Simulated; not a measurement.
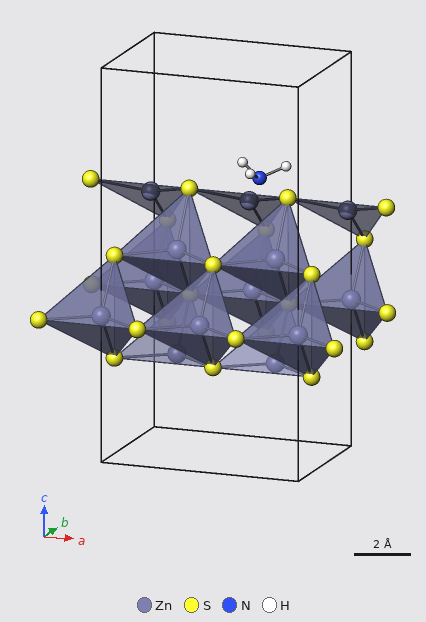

Fig. 1: The input geometry (polyhedral view of the cell of the calculation, with the vacuum cut short, seen slightly off an axis; polyhedra are completed across the faces of the cell).

## Run report: Zn8H3S8N, geometry relaxation (part 1 of 4)

- system: Zn8H3S8N (slab, 20 atoms in the cell)
- method: DFT PBE+D3(BJ), scalar-relativistic, plane waves, PAW, no spin polarisation

The structure derives from an entry of the Crystallography Open Database. The input holds or restrains some coordinates. It belongs to a series of runs on one base structure; here: 1 NH3 a cell, flat, over a hollow Zn-Zn-S site.

## Log
```
Engine: dft, aarch64-unknown-linux-gnu
Pseudopotentials: kind: paw
Pseudopotential: Zn, paw, valence charge 12, recommended cutoff 420 eV (normal), Zn.paw
Pseudopotential: S, paw, valence charge 6, recommended cutoff 420 eV (normal), S.paw
Pseudopotential: N, paw, valence charge 5, recommended cutoff 420 eV (normal), N.paw
Pseudopotential: H, paw, valence charge 1, recommended cutoff 420 eV (normal), H.paw
Functional definition: PBE
  parameter kappa = 0.804
  parameter beta = 0.06672455060314922
  exchange = pbe_x(kappa = kappa, mu = beta*pi^2/3)
  correlation = pbe_c(beta = beta)
Crystal: 20 atoms, lattice volume = 984.516 Å³
Basis set: ecut = 420 eV, 19197 PW (Γ), exchange–correlation on 108×72×324 points (8 copies of the dense FFT grid, shifted against one another)
Bands: 96, of which v1, the nominal top of the filled ones, is band 76 counted from 1 (75 counted from 0)
Symmetry: 1 space group operations
Space group: P1 (ITA 1), of the structure as read, at distance tolerance 9.9e-5 Å
k-points: 4 of 6 (time reversal used)
Non-local potential: Zn, projectors of the file, l = 0: 2, l = 1: 2, l = 2: 3, l = 3: 1
Non-local potential: S, projectors of the file, l = 0: 2, l = 1: 2, l = 2: 2
Non-local potential: N, projectors of the file, l = 0: 2, l = 1: 2, l = 2: 1
Non-local potential: H, projectors of the file, l = 0: 2, l = 1: 1
PAW form: soft (Blöchl's): semilocal exchange-correlation on the pseudo side does not see the compensation charge
PAW one-centre angular grid: Zn, 590 points (default); XC on 64 Gauss nodes
PAW one-centre angular grid: S, 110 points (default); XC on 64 Gauss nodes
PAW one-centre angular grid: N, 110 points (default); XC on 64 Gauss nodes
PAW one-centre angular grid: H, 110 points (default); XC on 64 Gauss nodes
Initial density: superposition of atomic densities (neutral atoms: chi_scale 0, normalization atom), corrected by the library's trained network
Initial wavefunctions: pseudopotential atomic-orbital guess
Functional: x = pbe(κ = 0.804, μ = 0.2195149727645171), c = pbe(β = 0.06672455060314922)
SCF iter   1: F=—  HF=-34214.955351 eV  |F-HF|=—  |Δ(HF+E_count)|=         —  Δρ=1.58e-3  dr2=7.79e-2  ethr=1.77e-3  p=0.049 e·Å  D=8.91e-3 V/Å  ΔV_dip=-0.21 eV  dr2_dipole=1.28e-3  V_vac-E_F(+/−)=4.21/4.42 eV  ⟨swp⟩=7.8  Hψ=1849  notcnv=0  defer=22
efield: sawtooth ramp at fractional position 0.9718 (placed from the atoms, in the widest stretch of the axis that holds none; the zero of the levels goes with the place), width 0.0400; the density the first Hamiltonian is built on has a dipole p = 0.049 e·Å; the dipole correction subtracts the counter field D = 8.91e-3 V/Å, which shifts the + side's vacuum level by -0.21 eV against the − side's; the planar-averaged density in the ramp window peaks in size at 5.0e-6 e/Å³
preconditioner: auto → Resta (q_TF=auto, 1.998 Å⁻¹)  ε∞=3.0  [insulator: Δε(μ)=1.795 eV  Ē_g=10.423 eV  σ=0.050 eV  W_gap=1.00  n_scr=128 (ndim 8)  ℏωp=14.6 eV  f_vac=0.611  D(μ)=0.00/eV (n_scr^D=0)  ε∞_Penn≈3.0  vacuum switching on, ρ_ref=7.9e-3 e/Å³]
SCF iter   2: F=—  HF=-34214.946754 eV  |F-HF|=—  |Δ(HF+E_count)|=   8.60e-3  Δρ=6.92e-4  dr2=5.60e-3  ethr=5.13e-5  p=0.053 e·Å  D=9.73e-3 V/Å  ΔV_dip=-0.23 eV  dr2_dipole=1.64e-4  V_vac-E_F(+/−)=4.21/4.45 eV  ⟨swp⟩=2.2  Hψ=771  notcnv=0  defer=57
SCF iter   3: F=—  HF=-34214.947389 eV  |F-HF|=—  |Δ(HF+E_count)|=   6.35e-4  Δρ=2.90e-4  dr2=1.66e-3  ethr=3.69e-6  p=0.072 e·Å  D=1.33e-2 V/Å  ΔV_dip=-0.32 eV  dr2_dipole=2.64e-7  V_vac-E_F(+/−)=4.14/4.46 eV  ⟨swp⟩=2.0  Hψ=626  notcnv=0  defer=57
SCF iter   4: F=—  HF=-34214.948298 eV  |F-HF|=—  |Δ(HF+E_count)|=   9.09e-4  Δρ=1.92e-4  dr2=2.67e-4  ethr=1.09e-6  p=0.085 e·Å  D=1.56e-2 V/Å  ΔV_dip=-0.38 eV  dr2_dipole=5.65e-6  V_vac-E_F(+/−)=4.08/4.46 eV  ⟨swp⟩=2.0  Hψ=635  notcnv=0  defer=57
iter 5 did not close the SCF: its close was put off for the readings that it lacked (scf_convergence_deferred on its scf_iter line)
SCF iter   5: F=-34214.948222 eV  HF=-34214.948213 eV  |F-HF|=9.16e-6  |Δ(HF+E_count)|=   8.51e-5  Δρ=5.04e-5  dr2=2.72e-5  ethr=1.75e-7  p=0.088 e·Å  D=1.61e-2 V/Å  ΔV_dip=-0.39 eV  dr2_dipole=6.52e-7  V_vac-E_F(+/−)=4.07/4.46 eV  ⟨swp⟩=2.0  Hψ=607  notcnv=0  defer=57
SCF iter   6: F=-34214.948229 eV  HF=-34214.948229 eV  |F-HF|=2.98e-7  |Δ(HF+E_count)|=   1.57e-5  Δρ=1.70e-5  dr2=5.01e-6  ethr=1.79e-8  p=0.089 e·Å  D=1.64e-2 V/Å  ΔV_dip=-0.39 eV  dr2_dipole=5.82e-7  V_vac-E_F(+/−)=4.06/4.46 eV  ⟨swp⟩=23.0  Hψ=4132  notcnv=0
SCF 1 converged in 6 iterations: F = -34214.948229 eV  dr2 = 5.01e-6
  greatest PAW one-centre occupation: 0.985 electrons in one spin orbital (limit 2), on the Zn atom at site 12 (counted from 0), in its partial waves of l = 2
relax step   1: F+E_penalty+E_count = -34214.94822864 eV  Δ(F+E_penalty+E_count) = +0.000e0 eV  max|allowed force component| = 1.144e0 eV/Å  Δτ_max = 0.0000 Å  (6 SCF iters, dr2 threshold 4.00e-5 eV, accepted)
Initial density: handed on by an earlier stage of this run
Initial wavefunctions: those handed on with the density
iter 1 solved again at ethr=1.52e-4 eV; its pass at ethr=3.10e-3 eV (dr2=2.32e-1 eV) is discarded
SCF iter   1: F=—  HF=-34215.134208 eV  |F-HF|=—  |Δ(HF+E_count)|=         —  Δρ=7.37e-3  dr2=2.37e-1  ethr=1.52e-4  p=0.089 e·Å  D=1.64e-2 V/Å  ΔV_dip=-0.39 eV  dr2_dipole=4.67e-5  V_vac-E_F(+/−)=4.06/4.45 eV  ⟨swp⟩=1.8  Hψ=1463  notcnv=0  defer=58
efield: sawtooth ramp at fractional position 0.9718 (handed on by an earlier solve), width 0.0400; the density the first Hamiltonian is built on has a dipole p = 0.089 e·Å; the dipole correction subtracts the counter field D = 1.64e-2 V/Å, which shifts the + side's vacuum level by -0.39 eV against the − side's; the planar-averaged density in the ramp window peaks in size at 2.2e-6 e/Å³
preconditioner: auto → Resta (q_TF=auto, 1.998 Å⁻¹)  ε∞=3.0  [insulator: Δε(μ)=1.843 eV  Ē_g=10.447 eV  σ=0.050 eV  W_gap=1.00  n_scr=128 (ndim 8)  ℏωp=14.6 eV  f_vac=0.609  D(μ)=0.00/eV (n_scr^D=0)  ε∞_Penn≈3.0  vacuum switching on, ρ_ref=7.9e-3 e/Å³]
SCF iter   2: F=—  HF=-34215.099326 eV  |F-HF|=—  |Δ(HF+E_count)|=   3.49e-2  Δρ=3.62e-3  dr2=4.79e-2  ethr=1.52e-4  p=0.095 e·Å  D=1.74e-2 V/Å  ΔV_dip=-0.42 eV  dr2_dipole=5.47e-6  V_vac-E_F(+/−)=4.03/4.45 eV  ⟨swp⟩=2.2  Hψ=648  notcnv=0  defer=58
SCF iter   3: F=—  HF=-34215.098281 eV  |F-HF|=—  |Δ(HF+E_count)|=   1.05e-3  Δρ=6.26e-4  dr2=2.89e-3  ethr=3.15e-5  p=0.094 e·Å  D=1.73e-2 V/Å  ΔV_dip=-0.42 eV  dr2_dipole=1.24e-4  V_vac-E_F(+/−)=4.03/4.45 eV  ⟨swp⟩=2.0  Hψ=659  notcnv=0  defer=59
SCF iter   4: F=—  HF=-34215.097872 eV  |F-HF|=—  |Δ(HF+E_count)|=   4.09e-4  Δρ=1.78e-4  dr2=2.41e-4  ethr=1.90e-6  p=0.104 e·Å  D=1.91e-2 V/Å  ΔV_dip=-0.46 eV  dr2_dipole=6.84e-7  V_vac-E_F(+/−)=3.99/4.45 eV  ⟨swp⟩=2.2  Hψ=660  notcnv=0  defer=59
SCF iter   5: F=-34215.097872 eV  HF=-34215.097911 eV  |F-HF|=3.90e-5  |Δ(HF+E_count)|=   3.93e-5  Δρ=7.05e-5  dr2=3.93e-5  ethr=5.38e-8  p=0.106 e·Å  D=1.94e-2 V/Å  ΔV_dip=-0.47 eV  dr2_dipole=1.03e-6  V_vac-E_F(+/−)=3.98/4.45 eV  ⟨swp⟩=20.8  Hψ=4005  notcnv=0
SCF 2 converged in 5 iterations: F = -34215.097872 eV  dr2 = 3.93e-5
relax step   2: F+E_penalty+E_count = -34215.09787192 eV  Δ(F+E_penalty+E_count) = -1.496e-1 eV  max|allowed force component| = 4.845e-1 eV/Å  Δτ_max = 0.1974 Å  (5 SCF iters, dr2 threshold 8.18e-5 eV, accepted)
[... from here on the SCF iterations and repeated set-up lines of each step are left out, up to the last step ...]
SCF 3 converged in 6 iterations: F = -34215.134637 eV  dr2 = 2.50e-6
relax step   3: F+E_penalty+E_count = -34215.13463665 eV  Δ(F+E_penalty+E_count) = -3.676e-2 eV  max|allowed force component| = 4.659e-1 eV/Å  Δτ_max = 0.1950 Å  (6 SCF iters, dr2 threshold 1.47e-5 eV, accepted)
SCF 4 converged in 5 iterations: F = -34215.155681 eV  dr2 = 1.64e-5
relax step   4: F+E_penalty+E_count = -34215.15568086 eV  Δ(F+E_penalty+E_count) = -2.104e-2 eV  max|allowed force component| = 5.612e-1 eV/Å  Δτ_max = 0.1924 Å  (5 SCF iters, dr2 threshold 3.90e-5 eV, accepted)
SCF 5 converged in 5 iterations: F = -34215.180204 eV  dr2 = 4.29e-5
relax step   5: F+E_penalty+E_count = -34215.18020407 eV  Δ(F+E_penalty+E_count) = -2.452e-2 eV  max|allowed force component| = 1.307e-1 eV/Å  Δτ_max = 0.2000 Å  (5 SCF iters, dr2 threshold 1.00e-4 eV, accepted)
SCF 6 converged in 10 iterations: F = -34215.200498 eV  dr2 = 2.17e-9
relax step   6: F+E_penalty+E_count = -34215.20049754 eV  Δ(F+E_penalty+E_count) = -2.029e-2 eV  max|allowed force component| = 2.561e-1 eV/Å  Δτ_max = 0.2000 Å  (10 SCF iters, accepted)
SCF 7 converged in 7 iterations: F = -34215.240144 eV  dr2 = 1.43e-6
relax step   7: F+E_penalty+E_count = -34215.24014431 eV  Δ(F+E_penalty+E_count) = -3.965e-2 eV  max|allowed force component| = 4.746e-1 eV/Å  Δτ_max = 0.2000 Å  (7 SCF iters, dr2 threshold 4.10e-6 eV, accepted)
SCF 8 converged in 6 iterations: F = -34215.299331 eV  dr2 = 1.05e-5
relax step   8: F+E_penalty+E_count = -34215.29933087 eV  Δ(F+E_penalty+E_count) = -5.919e-2 eV  max|allowed force component| = 4.765e-1 eV/Å  Δτ_max = 0.1937 Å  (6 SCF iters, dr2 threshold 1.00e-4 eV, accepted)
SCF 9 converged in 6 iterations: F = -34215.380489 eV  dr2 = 7.01e-6
relax step   9: F+E_penalty+E_count = -34215.38048947 eV  Δ(F+E_penalty+E_count) = -8.116e-2 eV  max|allowed force component| = 3.066e-1 eV/Å  Δτ_max = 0.1948 Å  (6 SCF iters, dr2 threshold 1.00e-4 eV, accepted)
SCF 10 converged in 6 iterations: F = -34215.487842 eV  dr2 = 5.86e-6
relax step  10: F+E_penalty+E_count = -34215.48784161 eV  Δ(F+E_penalty+E_count) = -1.074e-1 eV  max|allowed force component| = 3.291e-1 eV/Å  Δτ_max = 0.1956 Å  (6 SCF iters, dr2 threshold 3.89e-5 eV, accepted)
SCF 11 converged in 6 iterations: F = -34215.632454 eV  dr2 = 7.32e-6
relax step  11: F+E_penalty+E_count = -34215.63245373 eV  Δ(F+E_penalty+E_count) = -1.446e-1 eV  max|allowed force component| = 4.073e-1 eV/Å  Δτ_max = 0.1934 Å  (6 SCF iters, dr2 threshold 4.48e-5 eV, accepted)
SCF 12 converged in 5 iterations: F = -34215.762394 eV  dr2 = 6.41e-5
relax step  12: F+E_penalty+E_count = -34215.76239441 eV  Δ(F+E_penalty+E_count) = -1.299e-1 eV  max|allowed force component| = 4.257e-1 eV/Å  Δτ_max = 0.1948 Å  (5 SCF iters, dr2 threshold 1.00e-4 eV, accepted)
SCF 13 converged in 5 iterations: F = -34215.871447 eV  dr2 = 6.50e-5
relax step  13: F+E_penalty+E_count = -34215.87144699 eV  Δ(F+E_penalty+E_count) = -1.091e-1 eV  max|allowed force component| = 3.956e-1 eV/Å  Δτ_max = 0.1943 Å  (5 SCF iters, dr2 threshold 1.00e-4 eV, accepted)
SCF 14 converged in 6 iterations: F = -34215.967788 eV  dr2 = 8.01e-6
relax step  14: F+E_penalty+E_count = -34215.96778823 eV  Δ(F+E_penalty+E_count) = -9.634e-2 eV  max|allowed force component| = 3.039e-1 eV/Å  Δτ_max = 0.1964 Å  (6 SCF iters, dr2 threshold 1.00e-4 eV, accepted)
SCF 15 converged in 5 iterations: F = -34216.019980 eV  dr2 = 3.18e-5
relax step  15: F+E_penalty+E_count = -34216.01998019 eV  Δ(F+E_penalty+E_count) = -5.219e-2 eV  max|allowed force component| = 1.780e-1 eV/Å  Δτ_max = 0.2000 Å  (5 SCF iters, dr2 threshold 5.45e-5 eV, accepted)
SCF 16 converged in 6 iterations: F = -34216.058451 eV  dr2 = 5.59e-6
relax step  16: F+E_penalty+E_count = -34216.05845064 eV  Δ(F+E_penalty+E_count) = -3.847e-2 eV  max|allowed force component| = 1.618e-1 eV/Å  Δτ_max = 0.1960 Å  (6 SCF iters, dr2 threshold 1.09e-5 eV, accepted)
SCF 17 converged in 6 iterations: F = -34216.086104 eV  dr2 = 6.14e-6
relax step  17: F+E_penalty+E_count = -34216.08610377 eV  Δ(F+E_penalty+E_count) = -2.765e-2 eV  max|allowed force component| = 1.222e-1 eV/Å  Δτ_max = 0.1905 Å  (6 SCF iters, dr2 threshold 8.98e-6 eV, accepted)
SCF 18 converged in 8 iterations: F = -34216.105314 eV  dr2 = 3.45e-8
relax step  18: F+E_penalty+E_count = -34216.10531360 eV  Δ(F+E_penalty+E_count) = -1.921e-2 eV  max|allowed force component| = 1.110e-1 eV/Å  Δτ_max = 0.1957 Å  (8 SCF iters, dr2 threshold 8.52e-6 eV, accepted)
SCF 19 converged in 8 iterations: F = -34216.118552 eV  dr2 = 2.48e-8
relax step  19: F+E_penalty+E_count = -34216.11855152 eV  Δ(F+E_penalty+E_count) = -1.324e-2 eV  max|allowed force component| = 1.771e-1 eV/Å  Δτ_max = 0.1941 Å  (8 SCF iters, dr2 threshold 7.03e-6 eV, accepted)
SCF 20 converged in 5 iterations: F = -34216.125191 eV  dr2 = 6.14e-6
relax step  20: F+E_penalty+E_count = -34216.12519070 eV  Δ(F+E_penalty+E_count) = -6.639e-3 eV  max|allowed force component| = 2.337e-1 eV/Å  Δτ_max = 0.1936 Å  (5 SCF iters, dr2 threshold 2.59e-5 eV, accepted)
SCF 21 converged in 5 iterations: F = -34216.123202 eV  dr2 = 7.31e-6
relax step  21: F+E_penalty+E_count = -34216.12320180 eV  Δ(F+E_penalty+E_count) = +1.989e-3 eV  max|allowed force component| = 2.985e-1 eV/Å  Δτ_max = 0.1449 Å  (5 SCF iters, dr2 threshold 5.46e-5 eV, rejected (line search))
SCF 22 converged in 7 iterations: F = -34216.128442 eV  dr2 = 5.34e-8
relax step  22: F+E_penalty+E_count = -34216.12844164 eV  Δ(F+E_penalty+E_count) = -3.251e-3 eV  max|allowed force component| = 3.868e-2 eV/Å  Δτ_max = 0.0712 Å  (7 SCF iters, accepted)
SCF iter   1: F=—  HF=-34216.131317 eV  |F-HF|=—  |Δ(HF+E_count)|=         —  Δρ=2.25e-3  dr2=2.06e-2  ethr=1.01e-4  p=0.244 e·Å  D=4.48e-2 V/Å  ΔV_dip=-1.08 eV  dr2_dipole=1.24e-5  V_vac-E_F(+/−)=3.39/4.47 eV  ⟨swp⟩=3.5  Hψ=1122  notcnv=0  defer=62
efield: sawtooth ramp at fractional position 0.9718 (handed on by an earlier solve), width 0.0400; the density the first Hamiltonian is built on has a dipole p = 0.244 e·Å; the dipole correction subtracts the counter field D = 4.48e-2 V/Å, which shifts the + side's vacuum level by -1.08 eV against the − side's; the planar-averaged density in the ramp window peaks in size at 2.5e-6 e/Å³
preconditioner: auto → Resta (q_TF=auto, 1.998 Å⁻¹)  ε∞=2.9  [insulator: Δε(μ)=1.816 eV  Ē_g=10.464 eV  σ=0.050 eV  W_gap=1.00  n_scr=128 (ndim 8)  ℏωp=14.6 eV  f_vac=0.613  D(μ)=0.00/eV (n_scr^D=0)  ε∞_Penn≈2.9  vacuum switching on, ρ_ref=7.9e-3 e/Å³]
SCF iter   2: F=—  HF=-34216.128807 eV  |F-HF|=—  |Δ(HF+E_count)|=   2.51e-3  Δρ=1.09e-3  dr2=4.34e-3  ethr=1.35e-5  p=0.241 e·Å  D=4.44e-2 V/Å  ΔV_dip=-1.07 eV  dr2_dipole=1.91e-7  V_vac-E_F(+/−)=3.40/4.46 eV  ⟨swp⟩=2.2  Hψ=729  notcnv=0  defer=62
SCF iter   3: F=—  HF=-34216.128796 eV  |F-HF|=—  |Δ(HF+E_count)|=   1.09e-5  Δρ=9.33e-5  dr2=5.27e-5  ethr=2.86e-6  p=0.241 e·Å  D=4.43e-2 V/Å  ΔV_dip=-1.07 eV  dr2_dipole=3.37e-6  V_vac-E_F(+/−)=3.40/4.47 eV  ⟨swp⟩=2.2  Hψ=587  notcnv=0  defer=62
SCF iter   4: F=—  HF=-34216.129234 eV  |F-HF|=—  |Δ(HF+E_count)|=   4.38e-4  Δρ=3.36e-5  dr2=2.18e-5  ethr=3.47e-8  p=0.238 e·Å  D=4.38e-2 V/Å  ΔV_dip=-1.06 eV  dr2_dipole=4.57e-6  V_vac-E_F(+/−)=3.41/4.46 eV  ⟨swp⟩=2.0  Hψ=626  notcnv=0  defer=62
SCF iter   5: F=—  HF=-34216.129229 eV  |F-HF|=—  |Δ(HF+E_count)|=   4.89e-6  Δρ=1.13e-5  dr2=1.00e-6  ethr=1.43e-8  p=0.240 e·Å  D=4.40e-2 V/Å  ΔV_dip=-1.06 eV  dr2_dipole=2.98e-8  V_vac-E_F(+/−)=3.40/4.46 eV  ⟨swp⟩=2.0  Hψ=590  notcnv=0  defer=62
SCF iter   6: F=—  HF=-34216.129230 eV  |F-HF|=—  |Δ(HF+E_count)|=   4.78e-7  Δρ=5.79e-6  dr2=2.65e-7  ethr=6.58e-11  p=0.239 e·Å  D=4.40e-2 V/Å  ΔV_dip=-1.06 eV  dr2_dipole=1.60e-8  V_vac-E_F(+/−)=3.40/4.46 eV  ⟨swp⟩=19.0  Hψ=3886  notcnv=0
SCF iter   7: F=-34216.129230 eV  HF=-34216.129230 eV  |F-HF|=3.44e-8  |Δ(HF+E_count)|=   6.05e-8  Δρ=1.36e-6  dr2=1.66e-8  ethr=6.58e-11  p=0.239 e·Å  D=4.40e-2 V/Å  ΔV_dip=-1.06 eV  dr2_dipole=4.18e-10  V_vac-E_F(+/−)=3.40/4.46 eV  ⟨swp⟩=12.5  Hψ=2947  notcnv=0
SCF 23 converged in 7 iterations: F = -34216.129230 eV  dr2 = 1.66e-8
relax step  23: F+E_penalty+E_count = -34216.12922985 eV  Δ(F+E_penalty+E_count) = -7.882e-4 eV  max|allowed force component| = 3.777e-2 eV/Å  Δτ_max = 0.0657 Å  (7 SCF iters, accepted)
```

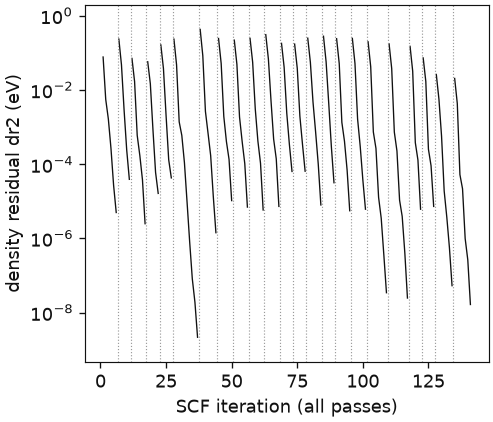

Fig. 2: Convergence of the self-consistent field: density residual dr2 against the SCF iteration. The dotted lines part the SCF passes of the relaxation: geometry steps, rejected trials and re-solves on a re-selected basis. The 23 passes take 5 to 10 iterations each, 141 in all.

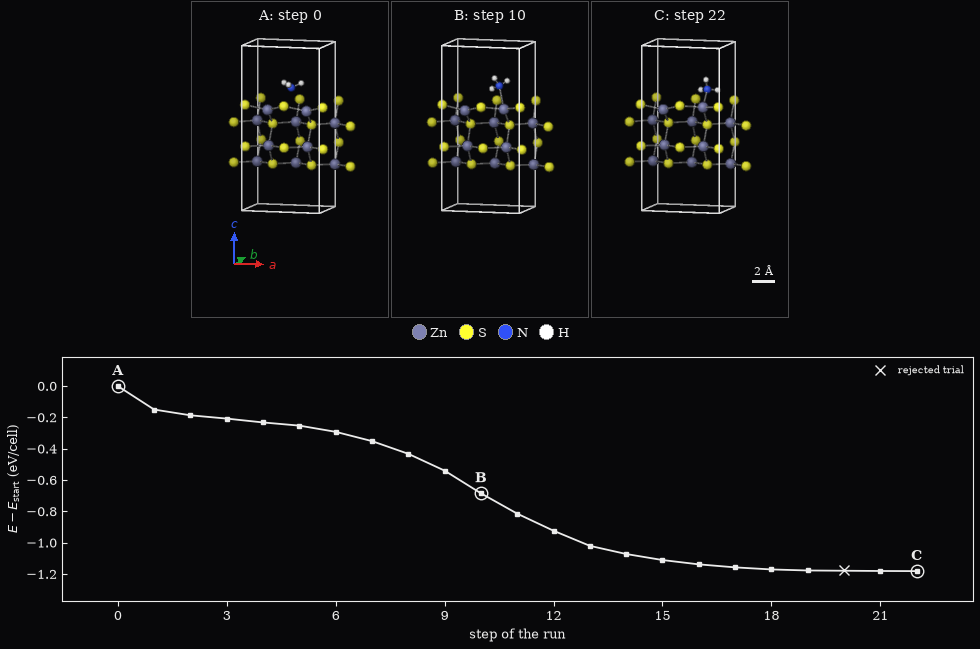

Fig. 3: Frames of the restrained relaxation (ball-and-stick view of the cell of the calculation, with the vacuum cut short (origin shifted), with bonded neighbours outside it, seen slightly off an axis) above the curves, on which the letters mark them (the first geometry is step 0 here and step 1 in the log).

Cost: the PBE+D3(BJ) relaxation behind this (20 atoms in its input) took 7.1 min of wall time on 4 threads of Arm Neoverse V1, with a peak memory of 1.9 GiB. Command: `dft run input.yaml --threads 4 --pin off --max-ram 10240MiB --backend cpu --events-out ev --progress --plain --runs-dir out`. The host was shared, so the time is rough. The program was a development build.
